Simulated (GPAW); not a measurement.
# Rb₂Te: electron bands

Rb₂Te (space group Fm3̄m, No. 225), a = 8.562 Å. These bands were taken from an LDA calculation by GPAW (a plane-wave cutoff of 450 eV). Dots are the computed points. Zero is the top of the valence band.

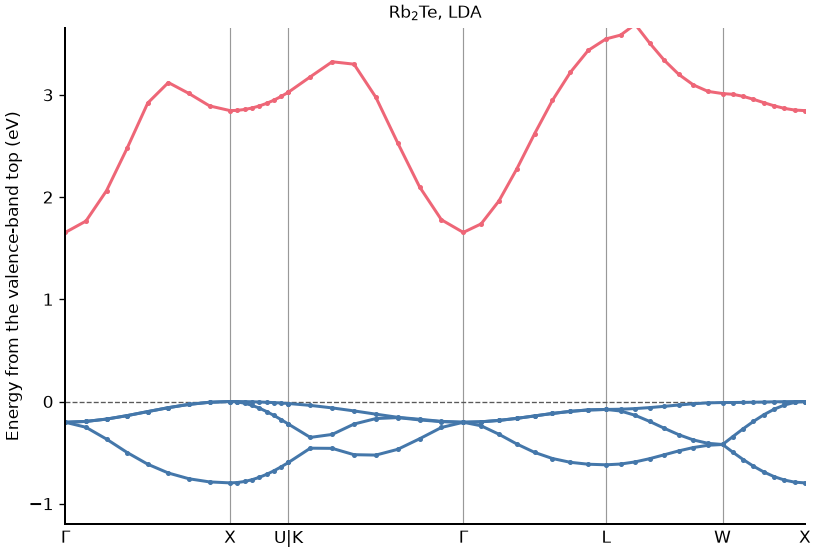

Along this path the valence-band top lies at X and the conduction-band bottom at Γ. The gap between them is 1.65 eV and indirect; the smallest vertical gap is 1.86 eV, at Γ. The top valence bands (3 of them) reach down to −0.8 eV. LDA as a rule gives too small a gap, so the measured one is probably larger. No spin–orbit coupling is included, which for Te changes the bands noticeably. Whether Rb₂Te takes this structure at room conditions isn't tested here.

| point | highest filled (eV) | lowest empty (eV) | difference (eV) |
| --- | --- | --- | --- |
| Γ | −0.20 | 1.65 | 1.86 |
| X | 0.00 | 2.85 | 2.85 |
| U | −0.02 | 3.03 | 3.05 |
| K | −0.02 | 3.03 | 3.05 |
| L | −0.08 | 3.55 | 3.63 |
| W | −0.01 | 3.01 | 3.02 |

Measured cost of this study's runs, whether or not they are used above (GPAW, LDA, Rb2Te, 3 atoms, cutoff 450 eV), all on 4 MPI ranks of Arm Neoverse V2, shared host:

| run | k-mesh | wall time |
| --- | --- | --- |
| SCF | 6×6×6 | 6.9 s |
| bands | – | 16 s |

Each time is that of one step. Some steps read the files of earlier runs, which need not all be listed here.
